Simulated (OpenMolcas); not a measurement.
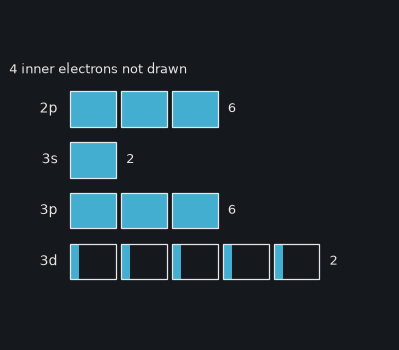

Fig. 1: The outer shells of the leading configuration of the lowest level: a box for each of the 2l + 1 orbitals, shaded by the share of the shell that is filled, with the electron count at the right.

## Multiconfigurational calculation, with input and output: V³⁺

V³⁺, among 5 point charges of −1.3 e at 1.65 Å, trigonal bipyramid (D3h), axial distortion 1.13, whose field is part of the energies. Computed at this level: state-averaged CASSCF, active space 2 electrons in the shell 3d, basis ANO-RCC-VTZP, DKH2 scalar Hamiltonian, spin-orbit coupling by RASSI with atomic mean-field integrals (OpenMolcas).

Input:
```
&GATEWAY
Coord
1

V 0.0 0.0 0.0
Basis=ANO-RCC-VTZP
Group=NoSym
NoMove
AngMom=0.0 0.0 0.0
AMFI
XField
5 Angstrom 0
1.650000 0.000000 0.000000 -1.300000
-0.825000 1.428942 0.000000 -1.300000
-0.825000 -1.428942 0.000000 -1.300000
0.000000 0.000000 1.864500 -1.300000
0.000000 0.000000 -1.864500 -1.300000
&SEWARD
&RASSCF
FileOrb=start.orb
Symmetry=1
Spin=3
nActEl=2 0 0
Inactive=9
Ras2=5
CIRoot=10 10 1
SDav=10
CIMx=300
Iter=120 100
PrWF=0.3
OrbListing=Nothing
MaxOrb=0
>>> COPY $Project.JobIph JOB001
&RASSCF
FileOrb=start.orb
Symmetry=1
Spin=1
nActEl=2 0 0
Inactive=9
Ras2=5
CIRoot=15 15 1
SDav=15
CIMx=300
Iter=120 100
PrWF=0.3
OrbListing=Nothing
MaxOrb=0
>>> COPY $Project.JobIph JOB002
&RASSI
NrOfJobIphs=2 10 15
1 2 3 4 5 6 7 8 9 10
1 2 3 4 5 6 7 8 9 10 11 12 13 14 15
IphNames
JOB001
JOB002
EJob
SpinOrbit
DIPRint=1.0
SOCoupling=1000.0
Subsets=2
Property=9
'ANGMOM' 1 'ANGMOM' 2 'ANGMOM' 3 'MLTPL  1' 1 'MLTPL  1' 2 'MLTPL  1' 3
'AMFI' 1 'AMFI' 2 'AMFI' 3
SOProperty=3
'ANGMOM' 1 'ANGMOM' 2 'ANGMOM' 3
```

The file start.orb holds starting orbitals from an earlier step. A driver script formed the levels outside the program, from RASSI's spin-orbit matrix and the active-space energies, averaged over the components of each term or state.

Hardware: 1 thread of Intel Xeon (Sapphire Rapids), 192 GiB of memory available, shared host.

Command:
```bash
OMP_NUM_THREADS=1 MOLCAS_MEM=1689 MOLCAS_PROJECT=a pymolcas a.inp > a.log  # once for each step of the input, in one work folder
```

Output (extracts):
```
--- SEWARD ---
Basis set label: V.ANO-RCC...6S5P3D2F1G.

      Electronic valence basis set:
      ------------------
      Associated Effective Charge  23.000000 au
      Associated Actual Charge     23.000000 au
      Nuclear Model: Point charge

      Shell  nPrim  nBasis  Cartesian Spherical Contaminant
         s      21       6        X
         p      15       5        X
         d      10       3                 X
         f       6       2                 X
         g       4       1                 X
                  Relativistic Douglas-Kroll-Hess integrals:
                    - DKH order of Hamiltonian: 2
                    - DKH order of Properties : 0
                  Atomic mean-field integrals
--- RASSCF ---
Wave function specifications:
      -----------------------------

      Number of closed shell electrons          18
      Number of electrons in active shells       2
      Max number of holes in RAS1 space          0
      Max nr of electrons in RAS3 space          0
      Number of inactive orbitals                9
      Number of active orbitals                  5
      Number of secondary orbitals              45
      Spin quantum number                      1.0
      State symmetry                             1
Orbital specifications:
      -----------------------

      Symmetry species                           1
                                                 a
      Frozen orbitals                            0
      Inactive orbitals                          9
      Active orbitals                            5
      RAS1 orbitals                              0
      RAS2 orbitals                              5
      RAS3 orbitals                              0
      Secondary orbitals                        45
      Deleted orbitals                           0
      Number of basis functions                 59
      Number of CSFs                            10
      Number of root(s) required                10
      Iter CI   SX   CI       RASSCF       Energy    max ROT     max BLB   max BLB  Level Ln srch  Step   QN
          iter iter root      energy       change     param      element    value   shift minimum  type update
 Nr of preliminary CI iterations:   1
        1   1   13    0  -952.17611958    0.00E+00   1.92E-01*   7  21 1 -3.29E-01*  0.52   0.00    SX    NO
        2   1   12    0  -952.32609744   -1.50E-01* -3.70E-02    6  17 1 -8.64E-02*  0.68   0.00    SX    NO
        3   1   12    0  -952.33431890   -8.22E-03* -1.60E-02   12  29 1  8.49E-03*  0.67   0.00    SX    NO
        4   1   11    0  -952.33508606   -7.67E-04* -4.61E-03    6  17 1 -5.37E-03*  0.67   0.00    SX    NO
        5   1   11    0  -952.33517928   -9.32E-05* -2.56E-03    6  17 1 -1.47E-03*  0.67   1.56    LS   YES
        6   1    9    0  -952.33519316   -1.39E-05* -3.83E-04    7  24 1  8.64E-04*  0.68   1.01    QN   YES
        7   1    8    0  -952.33519424   -1.08E-06* -1.96E-04    7  14 1  2.34E-04*  0.68   1.16    QN   YES
        8   1    7    0  -952.33519436   -1.17E-07* -9.68E-05    7  14 1  6.54E-05   0.68   1.22    QN   YES
        9   1    7    0  -952.33519437   -8.55E-09   4.26E-05    8  10 1 -1.13E-05   0.68   1.19    QN   YES
      Convergence after  9 iterations
       10   1    7    0  -952.33519437   -8.29E-10   4.26E-05    9  23 1 -4.98E-06   0.68   1.19    QN   YES
      Natural orbitals and occupation numbers for root  1
      sym 1:   0.115172   0.884828  -0.000000   0.884828   0.115172
      Natural orbitals and occupation numbers for root  2
      sym 1:   0.500000   0.500000   0.000000   0.500000   0.500000
      Natural orbitals and occupation numbers for root  3
      sym 1:   0.500000   0.500000  -0.000000   0.500000   0.500000
::    RASSCF root number  1 Total energy:   -952.37338827
::    RASSCF root number  2 Total energy:   -952.36407298
::    RASSCF root number  3 Total energy:   -952.36398290
::    RASSCF root number  4 Total energy:   -952.36019183
::    RASSCF root number  5 Total energy:   -952.36019183
::    RASSCF root number  6 Total energy:   -952.33980680
::    RASSCF root number  7 Total energy:   -952.33980679
::    RASSCF root number  8 Total energy:   -952.28400659
::    RASSCF root number  9 Total energy:   -952.28400659
::    RASSCF root number 10 Total energy:   -952.28248908
--- RASSCF ---
Wave function specifications:
      -----------------------------

      Number of closed shell electrons          18
      Number of electrons in active shells       2
      Max number of holes in RAS1 space          0
      Max nr of electrons in RAS3 space          0
      Number of inactive orbitals                9
      Number of active orbitals                  5
      Number of secondary orbitals              45
      Spin quantum number                      0.0
      State symmetry                             1
Orbital specifications:
      -----------------------

      Symmetry species                           1
                                                 a
      Frozen orbitals                            0
      Inactive orbitals                          9
      Active orbitals                            5
      RAS1 orbitals                              0
      RAS2 orbitals                              5
      RAS3 orbitals                              0
      Secondary orbitals                        45
      Deleted orbitals                           0
      Number of basis functions                 59
      Number of CSFs                            15
      Number of root(s) required                15
      Iter CI   SX   CI       RASSCF       Energy    max ROT     max BLB   max BLB  Level Ln srch  Step   QN
          iter iter root      energy       change     param      element    value   shift minimum  type update
 Nr of preliminary CI iterations:   1
        1   1   11    0  -952.26413833    0.00E+00  -1.11E-02   14  31 1 -5.89E-03*  0.67   0.00    SX    NO
        2   1   11    0  -952.26477736   -6.39E-04* -3.85E-03    9  21 1 -6.41E-03*  0.66   0.00    SX    NO
        3   1   11    0  -952.26487215   -9.48E-05*  2.02E-03    9  21 1 -1.74E-03*  0.66   0.00    SX    NO
        4   1   10    0  -952.26489175   -1.96E-05*  1.25E-03    9  21 1 -8.61E-04*  0.66   0.00    SX    NO
        5   1   10    0  -952.26489673   -4.99E-06*  1.43E-03    9  21 1 -3.60E-04*  0.66   2.15    LS   YES
        6   1    9    0  -952.26489874   -2.01E-06* -6.99E-04    7  23 1  2.13E-04*  0.66   1.01    QN   YES
        7   1    9    0  -952.26489913   -3.88E-07* -1.04E-03    7  23 1  9.25E-05   0.66   2.50    LS   YES
        8   1    9    0  -952.26489941   -2.77E-07*  7.74E-04    6  17 1  1.02E-04*  0.66   1.26    QN   YES
        9   1    8    0  -952.26489952   -1.14E-07*  9.01E-04    6  17 1  4.24E-05   0.66   2.17    LS   YES
       10   1    9    0  -952.26489957   -4.65E-08* -3.10E-04    2  17 1  8.07E-05   0.66   1.00    QN   YES
       11   1    8    0  -952.26489962   -5.76E-08* -2.35E-04    9  24 1 -2.47E-05   0.66   1.76    LS   YES
       12   1    7    0  -952.26489964   -1.32E-08* -2.07E-05    2  17 1 -2.43E-05   0.66   1.00    QN   YES
       13   1    7    0  -952.26489964   -2.15E-09  -1.65E-05    6  17 1 -7.57E-06   0.66   1.25    QN   YES
      Convergence after 13 iterations
       14   1    7    0  -952.26489964   -2.45E-10  -1.65E-05    7  23 1  1.34E-06   0.66   1.25    QN   YES
      Natural orbitals and occupation numbers for root  1
      sym 1:   0.862760   0.137219   0.137261   0.862760   0.000000
      Natural orbitals and occupation numbers for root  2
      sym 1:   0.862760   0.000041   0.134856   0.862760   0.139583
      Natural orbitals and occupation numbers for root  3
      sym 1:   0.541404  -0.000000   0.458596   0.458596   0.541404
::    RASSCF root number  1 Total energy:   -952.30506547
::    RASSCF root number  2 Total energy:   -952.30506547
::    RASSCF root number  3 Total energy:   -952.30233631
::    RASSCF root number  4 Total energy:   -952.30233631
::    RASSCF root number  5 Total energy:   -952.29483425
::    RASSCF root number  6 Total energy:   -952.27074480
::    RASSCF root number  7 Total energy:   -952.27015350
::    RASSCF root number  8 Total energy:   -952.25981794
::    RASSCF root number  9 Total energy:   -952.25981794
::    RASSCF root number 10 Total energy:   -952.25749989
::    RASSCF root number 11 Total energy:   -952.25749989
::    RASSCF root number 12 Total energy:   -952.25655586
::    RASSCF root number 13 Total energy:   -952.25655586
::    RASSCF root number 14 Total energy:   -952.25257353
::    RASSCF root number 15 Total energy:   -952.12263755
--- RASSI ---
SPIN-FREE ENERGIES:
  (Shifted by EMIN (a.u.) =       -952.3733882669)

 SF State       Relative EMIN(au)   Rel lowest level(eV)    D:o, cm**(-1)      L_eff

     1             0.0000000000        0.0000000000              0.0000         3.0
     2             0.0093152880        0.2534818989           2044.4694         3.0
     3             0.0094053718        0.2559332041           2064.2405         3.0
     4             0.0131964371        0.3590933461           2896.2832         3.0
     5             0.0131964371        0.3590933461           2896.2832         3.0
     6             0.0335814699        0.9137983477           7370.2807         3.0
     7             0.0335814721        0.9137984094           7370.2812         3.0
    11             0.0683227984        1.8591580566          14995.1210         2.5
    12             0.0683227984        1.8591580566          14995.1210         2.5
    13             0.0710519528        1.9334221299          15594.1011         2.0
    14             0.0710519528        1.9334221299          15594.1011         2.0
    15             0.0785540215        2.1375638212          17240.6149         2.4
     8             0.0893816723        2.4321992078          19617.0096         1.0
     9             0.0893816723        2.4321992078          19617.0096         1.0
    10             0.0908991829        2.4734927747          19950.0647         1.0
    16             0.1026434657        2.7930709900          22527.6368         4.0
    17             0.1032347669        2.8091611173          22657.4124         4.0
    18             0.1135703244        3.0904059626          24925.8051         4.0
    19             0.1135703244        3.0904059626          24925.8051         4.0
    20             0.1158883809        3.1534834951          25434.5597         3.8
    21             0.1158883809        3.1534834951          25434.5597         3.8
    22             0.1168324036        3.1791716617          25641.7487         3.8
    23             0.1168324052        3.1791717038          25641.7491         3.8
    24             0.1208147373        3.2875364822          26515.7699         3.7
    25             0.2507507149        6.8232745533          55033.4207         0.4
     Dipole printing threshold changed to   1.00000000E+00

++ Dipole transition strengths (spin-free states):
   -----------------------------------------------
     for osc. strength at least  1.00000000E+00

  ( Max oscillator strength is only    1.5336642209246946E-005 )
--
Eigenvalues of complex Hamiltonian:
   -----------------------------------
  (Shifted by EMIN (a.u.) =       -952.3733882669)

 SO State       Relative EMIN(au)   Rel lowest level(eV)    D:o, cm**(-1)     J-value

     1            -0.0002202458        0.0000000000              0.0000         3.0
     2            -0.0001092743        0.0030196865             24.3554         3.0
     3            -0.0001092743        0.0030196865             24.3554         3.0
     4             0.0079044178        0.2210833577           1783.1575         1.5
     5             0.0079044177        0.2210833569           1783.1575         1.5
     6             0.0092858689        0.2586745573           2086.3510         1.7
     7             0.0093758409        0.2611228200           2106.0976         1.7
     8             0.0107558896        0.2986758601           2408.9833         1.6
     9             0.0107558896        0.2986758601           2408.9833         1.6
    10             0.0127290215        0.3523675133           2842.0357         3.0
    11             0.0129176273        0.3574997370           2883.4298         3.2
    12             0.0132163476        0.3656283305           2948.9914         3.2
    13             0.0132163476        0.3656283305           2948.9914         3.2
    14             0.0136003698        0.3760781088           3033.2745         2.9
    15             0.0136003699        0.3760781096           3033.2745         2.9
    16             0.0326802266        0.8952674605           7220.8190         2.6
    17             0.0326802266        0.8952674605           7220.8190         2.6
    18             0.0336536014        0.9217543379           7434.4501         2.8
    19             0.0336536036        0.9217543995           7434.4506         2.8
    20             0.0345338465        0.9457070279           7627.6416         2.6
    21             0.0345338553        0.9457072677           7627.6435         2.6
    22             0.0682799790        1.8639860753          15034.0616         1.8
    23             0.0682799791        1.8639860753          15034.0616         1.8
    24             0.0710187464        1.9385117312          15635.1515         1.8
    25             0.0710187464        1.9385117312          15635.1515         1.8
    26             0.0784227037        2.1399836722          17260.1323         2.4
    27             0.0887162458        2.4200852242          19519.3037         0.4
    28             0.0889139905        2.4254661301          19562.7036         1.0
    29             0.0892710808        2.4351830521          19641.0759         1.0
    30             0.0892710808        2.4351830521          19641.0759         1.0
    31             0.0899096159        2.4525584787          19781.2182         1.0
    32             0.0899096159        2.4525584787          19781.2182         1.0
    33             0.0910888579        2.4846472866          20040.0319         1.6
    34             0.0910888579        2.4846472866          20040.0319         1.6
    35             0.0912047394        2.4878005826          20065.4649         1.9
    36             0.1026557096        2.7993973577          22578.6624         2.8
    37             0.1032469079        2.8154846823          22708.4154         2.8
    38             0.1135799582        3.0966613042          24976.2578         3.9
    39             0.1135799582        3.0966613042          24976.2578         3.9
    40             0.1159043459        3.1599111161          25486.4019         2.4
    41             0.1159043459        3.1599111166          25486.4019         2.4
Weights of the five most important spin-orbit-free states for each spin-orbit state.

 SO State  Total energy (au)           Spin-free states, spin, and weights
 -------------------------------------------------------------------------------------------------------
    1        -0.000220       1 1.0  0.9842    4 1.0  0.0078    5 1.0  0.0078   15 0.0  0.0002    9 1.0  0.0000
    2        -0.000109       1 1.0  0.9923    4 1.0  0.0064    5 1.0  0.0011   13 0.0  0.0001   18 0.0  0.0000
    3        -0.000109       1 1.0  0.9923    5 1.0  0.0064    4 1.0  0.0011   14 0.0  0.0001   19 0.0  0.0000
    4         0.007904       2 1.0  0.5150    3 1.0  0.4834    7 1.0  0.0011   11 0.0  0.0004    4 1.0  0.0000
    5         0.007904       2 1.0  0.5150    3 1.0  0.4834    6 1.0  0.0011   12 0.0  0.0004    4 1.0  0.0000
    6         0.009286       2 1.0  0.9989    6 1.0  0.0005    7 1.0  0.0005   17 0.0  0.0000    1 1.0  0.0000
    7         0.009376       3 1.0  0.9989    6 1.0  0.0005    7 1.0  0.0005   16 0.0  0.0000    1 1.0  0.0000
    8         0.010756       3 1.0  0.5158    2 1.0  0.4842   21 0.0  0.0000   20 0.0  0.0000   22 0.0  0.0000
    9         0.010756       3 1.0  0.5158    2 1.0  0.4842   21 0.0  0.0000   20 0.0  0.0000   22 0.0  0.0000
   10         0.012729       5 1.0  0.5000    4 1.0  0.5000    9 1.0  0.0000    8 1.0  0.0000    3 1.0  0.0000
   11         0.012918       5 1.0  0.4921    4 1.0  0.4921    1 1.0  0.0157   24 0.0  0.0001   15 0.0  0.0001
   12         0.013216       5 1.0  0.9891    1 1.0  0.0076    7 1.0  0.0015    6 1.0  0.0015   14 0.0  0.0003
```

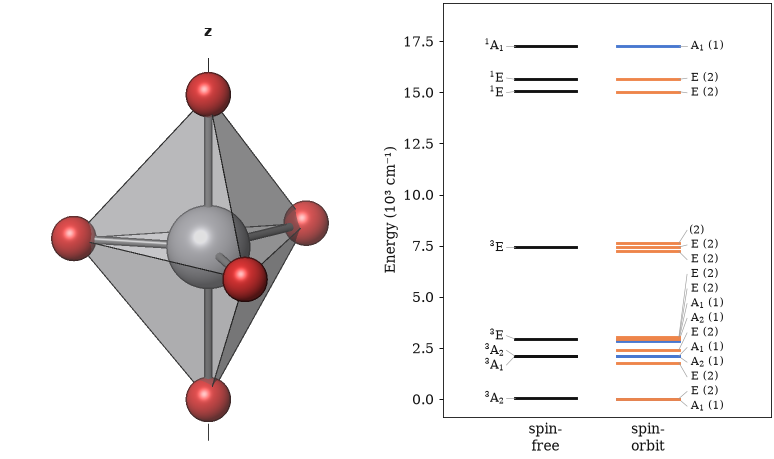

Fig. 2: V³⁺ (3d²) among 5 point charges of −1.3 e at 1.65 Å, arranged as: trigonal bipyramid (D3h), axial distortion 1.13, with its levels. Labels give the representation in O, Td, D4 or D3 as the site allows (double group for half-integer spin) where it could be assigned and, in brackets, the degeneracy; spin-free states, where drawn, share the zero of the spin-orbit levels. The ground level is A₁, non-degenerate, 100 % from states of spin multiplicity 3. The next level lies at 24 cm⁻¹ (E). The lowest spin-free state is ³A₂, from the free-ion F term; of the same spin there follow at 2,040 cm⁻¹ (³A₁), 2,060 cm⁻¹ (³A₂) and 2,900 cm⁻¹ (³E) above it.

Key numbers:

```tsv
quantity	value
outcome	converged
energy of the lowest spin-free term	−952.37339 hartree
energy of the lowest spin-orbit level	−952.37361 hartree
largest spread among components of a term	0.0 cm⁻¹
wall time	8 s
```

Notes:

Without dynamic correlation the splittings between terms come out too large, often by 20 to 50 %. To bear in mind: point charges lack covalency, field too small at true ligand charges.
